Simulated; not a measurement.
**Run report: TiH2, single-point calculation**

- system: TiH2 (Cm, 3 atoms in the cell)
- method: DFT PBEsol, scalar-relativistic, plane waves, PAW, no spin polarisation

The structure derives from an entry of the Crystallography Open Database. It belongs to a series of runs on one base structure; here: all H atoms moved +0.263 Å, as atom 2 towards its neighbour atom 1 (Ti) at 1.920 A. Figures and captions count atoms from 1; the log counts them from 0 in places.

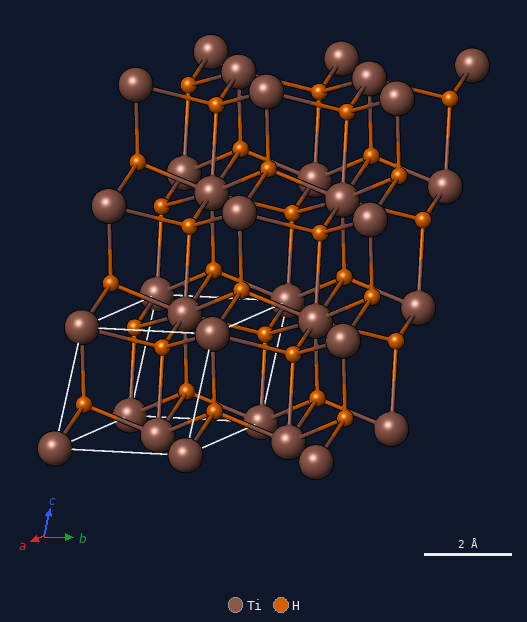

Fig. 1: The structure (ball-and-stick view of the cell 2 times as large as that of the calculation, set on its symmetry axes, repeated 1 × 2 × 3, seen slightly off an axis). An atom can appear more than once, as a periodic image.

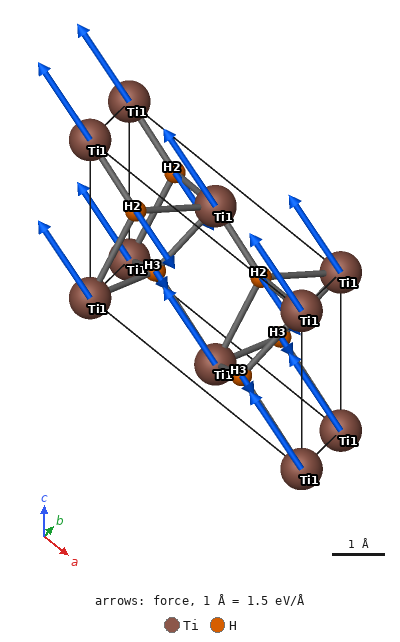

Fig. 2: Forces on the atoms as blue arrows (ball-and-stick view of the cell 2 times as large as that of the calculation, set on its symmetry axes, seen slightly off an axis; atoms are numbered from 1 in the order of the input). The largest act on Ti1 (2.76 eV/Å); H2 (2.07 eV/Å). The geometry is not a stationary point of this energy.

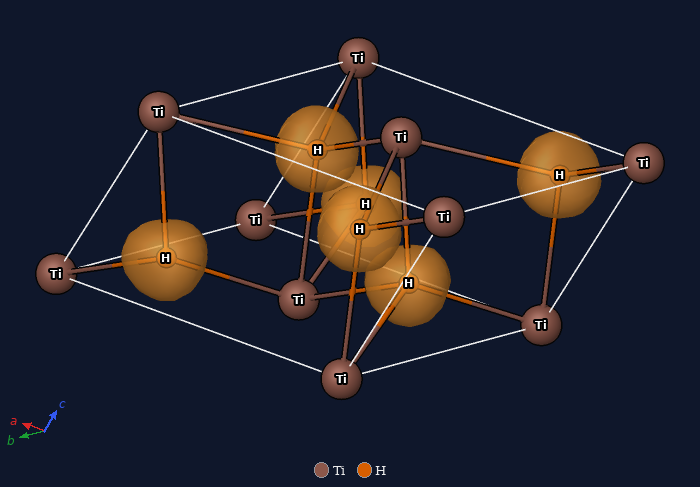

Fig. 3: Isosurface of the ELF at 0.9 (orange), seen at an oblique angle. Only the valence region is drawn (cores and ρ < 0.01 e/Å³ removed). Sticks mark near contacts. The outline is the cell set on symmetry axes. Profiles from the grid: Ti–H (1.66 Å): the ELF climbs to about 1 towards the hydrogen, as it does in any bond to H. Ti–H (1.84 Å): the ELF climbs to about 1 towards the hydrogen. Core electrons are frozen (PAW), so the fields are smoothed inside the atomic spheres.

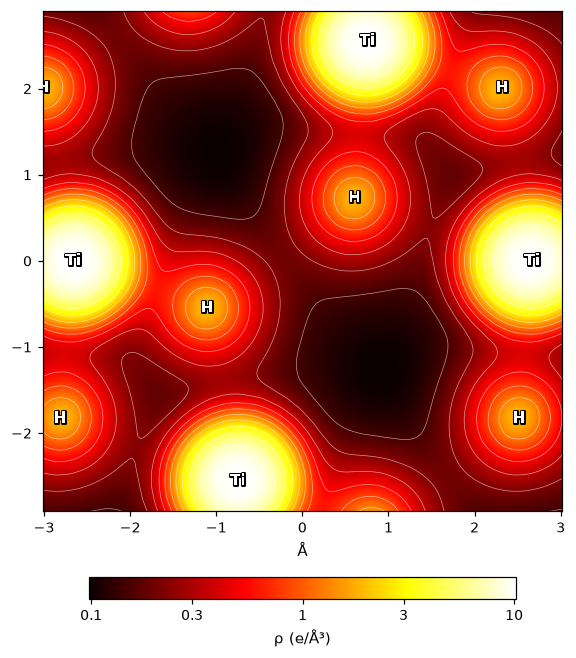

Fig. 4: Valence electron density on the (010) plane of the conventional cell. The section cuts through Ti and H sites. Ti–H (1.66 Å): the density is about 1 e/Å³ at the midpoint, with its minimum of 0.61 e/Å³ about 1.0 Å from Ti. Ti–H (1.84 Å): ρ at the midpoint is about 0.58 e/Å³, with its minimum of 0.42 e/Å³ about 1.1 Å from Ti. Away from the nuclei the density in this plane falls to 0.1 e/Å³ at its lowest.

These pictures come from the run below.

Input:
```yaml
crystal:
  lattice:
    - [-1.5965, 1.5965, 2.1335]
    - [1.5965, -1.5965, 2.1335]
    - [1.5965, 1.5965, -2.1335]
  atoms:
    - { symbol: Ti, position: [0.0, 0.0, 0.0] }
    - { symbol: H, position: [0.6474660526, 0.2158220175, 0.431644035] }
    - { symbol: H, position: [0.1474660526, 0.7158220175, 0.431644035] }
basis:
  ecutwfc: 420
kpoints:
  mp_grid: { grid: [20, 20, 20] }
hamiltonian:
  xc: pbesol
scf:
  occupations: { method: gaussian, width: 0.15 }
output:
  forces: true
  stress: true
  eigenvalues: true
  write_density: true
  write_potential: true
  elf: true
  volumetric_format: npy
```

Run as:
```bash
dft run input.yaml --threads 1 --pin off --max-ram 2560MiB --backend cpu --events-out ev --progress --plain --runs-dir out
```

What the program printed:
```
Engine: dft, aarch64-unknown-linux-gnu
Pseudopotentials: kind: paw
Pseudopotential: Ti, paw, valence charge 12, recommended cutoff 420 eV (normal), Ti.paw
Pseudopotential: H, paw, valence charge 1, recommended cutoff 420 eV (normal), H.paw
Functional definition: PBEsol
  exchange = pbesol_x
  correlation = pbesol_c
Crystal: 3 atoms, lattice volume = 21.752 Å³
Basis set: ecut = 420 eV, 427 PW (Γ), exchange–correlation on 48×48×48 points (8 copies of the dense FFT grid, shifted against one another)
Bands: 11, of which v1, the nominal top of the filled ones, is band 7 counted from 1 (6 counted from 0)
Symmetry: 2 space group operations
Space group: Cm (ITA 8), of the structure as read, at distance tolerance 2.8e-5 Å
k-points: 2112 of 8000 (time reversal used)
Non-local potential: Ti, projectors of the file, l = 0: 3, l = 1: 2, l = 2: 3, l = 3: 1
Non-local potential: H, projectors of the file, l = 0: 2, l = 1: 1
PAW form: soft (Blöchl's): semilocal exchange-correlation on the pseudo side does not see the compensation charge
PAW frozen core: Ti, regenerated for the run's functional, and the local potential with it (the file was generated under x = pbe(κ = 0.804, μ = 0.2195149727645171), c = pbe(β = 0.06672455060314922))
PAW one-centre angular grid: Ti, 590 points (default); XC on 64 Gauss nodes
PAW one-centre angular grid: H, 110 points (default); XC on 64 Gauss nodes
Initial density: superposition of atomic densities (neutral atoms: chi_scale 0, normalization atom), corrected by the library's trained network
Initial wavefunctions: pseudopotential atomic-orbital guess
Functional: x = pbesol(κ = 0.804, μ = 0.12345679012345678), c = pbesol(β = 0.046)
SCF iter   1: F=—  HF=-2506.577480 eV  |F-HF|=—  |Δ(HF+E_count)|=         —  Δρ=9.80e-3  dr2=1.14e-2  ethr=1.77e-3  ⟨swp⟩=4.2  Hψ=121195  notcnv=0
preconditioner: auto → none  [metal: Δε(μ)=0.000 eV  Ē_g=6.891 eV  σ=0.150 eV  W_gap=0.00  n_scr=8 (ndim 8)  ℏωp=19.5 eV  f_vac=0.000  D(μ)=1.33/eV (n_scr^D=14)  sad-step TF]
SCF iter   2: F=—  HF=-2506.574686 eV  |F-HF|=—  |Δ(HF+E_count)|=   2.79e-3  Δρ=5.41e-3  dr2=3.80e-3  ethr=8.15e-5  ⟨swp⟩=1.0  Hψ=40128  notcnv=0
SCF iter   3: F=—  HF=-2506.573594 eV  |F-HF|=—  |Δ(HF+E_count)|=   1.09e-3  Δρ=1.15e-3  dr2=2.69e-4  ethr=2.72e-5  ⟨swp⟩=2.0  Hψ=27158  notcnv=0
SCF iter   4: F=—  HF=-2506.573513 eV  |F-HF|=—  |Δ(HF+E_count)|=   8.01e-5  Δρ=3.34e-4  dr2=1.85e-5  ethr=1.92e-6  ⟨swp⟩=2.2  Hψ=35722  notcnv=0
SCF iter   5: F=—  HF=-2506.573508 eV  |F-HF|=—  |Δ(HF+E_count)|=   5.42e-6  Δρ=7.47e-5  dr2=8.23e-7  ethr=1.32e-7  ⟨swp⟩=3.0  Hψ=38696  notcnv=0
SCF iter   6: F=-2506.573508 eV  HF=-2506.573508 eV  |F-HF|=5.67e-9  |Δ(HF+E_count)|=   3.82e-8  Δρ=1.20e-5  dr2=1.89e-8  ethr=7.14e-10  ⟨swp⟩=8.8  Hψ=149423  notcnv=0
SCF 1 converged in 6 iterations: F = -2506.573508 eV  dr2 = 1.89e-8
  greatest PAW one-centre occupation: 0.999 electrons in one spin orbital (limit 2), on the Ti atom at site 0 (counted from 0), in its partial waves of l = 0
SCF converged after 6 iterations
Free energy (F): -2506.573508 eV
Harris-Foulkes:  -2506.573508 eV  (|F-HF|=5.67e-9)
Internal energy: -2506.558330 eV  (E = F + TS)
E sigma→0 (E₀):  -2506.565919 eV
Entropy (-TS):   -0.015178 eV (-5.059 meV/atom)
Fermi energy:    11.743480 eV
--- Per-component energies (eV) ---
  E_band       = -174.885286
  E_kinetic    = 302.496553
  E_local      = -889.096166  (includes V_loc(G=0)·N_el)
  E_nonlocal   = 11.793457
  E_hartree    = 359.342286
  E_xc         = -116.173023
  E_vxc        = -146.973467  (∫ρ·V_xc dr)
  E_paw        = -1023.545463  (= ΣΔE_a)
  E_vpaw       = -171.783887  (= ΣTr[D̂ρ^β])
  E_aug_tail   = -0.002399  (compensation charges beyond the density's cutoff)
  E_ewald      = -1151.512960
  E_core_change = 0.139384  (= ΣΔE_core)
  E_smearing   = -0.015178  (= −TS)
  E_closure    = -0.000000  (closes the sum)
  Σ components = -2506.573508   (vs F -2506.573508, Δ=0.00e0)
--- Forces (eV/Å), atoms counted from 1 ---
  atom   1  Ti     0.00000000    -2.26280509    -1.57761138
  atom   2  H      0.00000000     1.69407588     1.19000504
  atom   3  H      0.00000000     0.56871437     0.38760595
  max |Σ_I F_I| component: 1.48e-5 eV/Å
--- Stress (GPa, compression-positive) ---
       -6.197143       0.000000       0.000000
        0.000000       4.930276       7.441807
        0.000000       7.441811      -0.979871
  P = ⅓ Tr σ = -0.7489 GPa (-7.489 kbar)
--- Band table (eV; the first three rows and the last of 2112) ---
  k-point 0: bands = ["-45.1667", "-21.3689", "-21.3621", "-21.3462", "1.3643", "9.9976", "11.4693", "11.6569", "13.0579", "13.4664", "14.4062"]
  k-point 1: bands = ["-45.1649", "-21.3772", "-21.3666", "-21.3497", "1.4445", "9.8170", "11.4695", "11.6945", "13.0121", "13.4568", "14.6752"]
  k-point 2: bands = ["-45.1597", "-21.4059", "-21.3748", "-21.3600", "1.6817", "9.3482", "11.5372", "11.8034", "12.8372", "13.4660", "15.3364"]
  k-point 2111: bands = ["-45.0816", "-21.7365", "-21.5302", "-21.5177", "5.6899", "7.0032", "9.0816", "14.1746", "14.1886", "14.2614", "17.6825"]
```

Key numbers:

```tsv
quantity	value
outcome	converged
space group (tolerance 0.01 Å)	Cm (8)
electrons treated	14
free energy	−2506.5735 eV
Fermi energy	11.743 eV
gap on the k-point mesh	none (metallic)
pressure	−0.75 GPa
largest force (length of the vector)	2.758 eV/Å
hardware	1 thread of Arm Neoverse V1, 24 GiB of memory available, shared host
wall time	71 s
peak memory	0.91 GiB
```
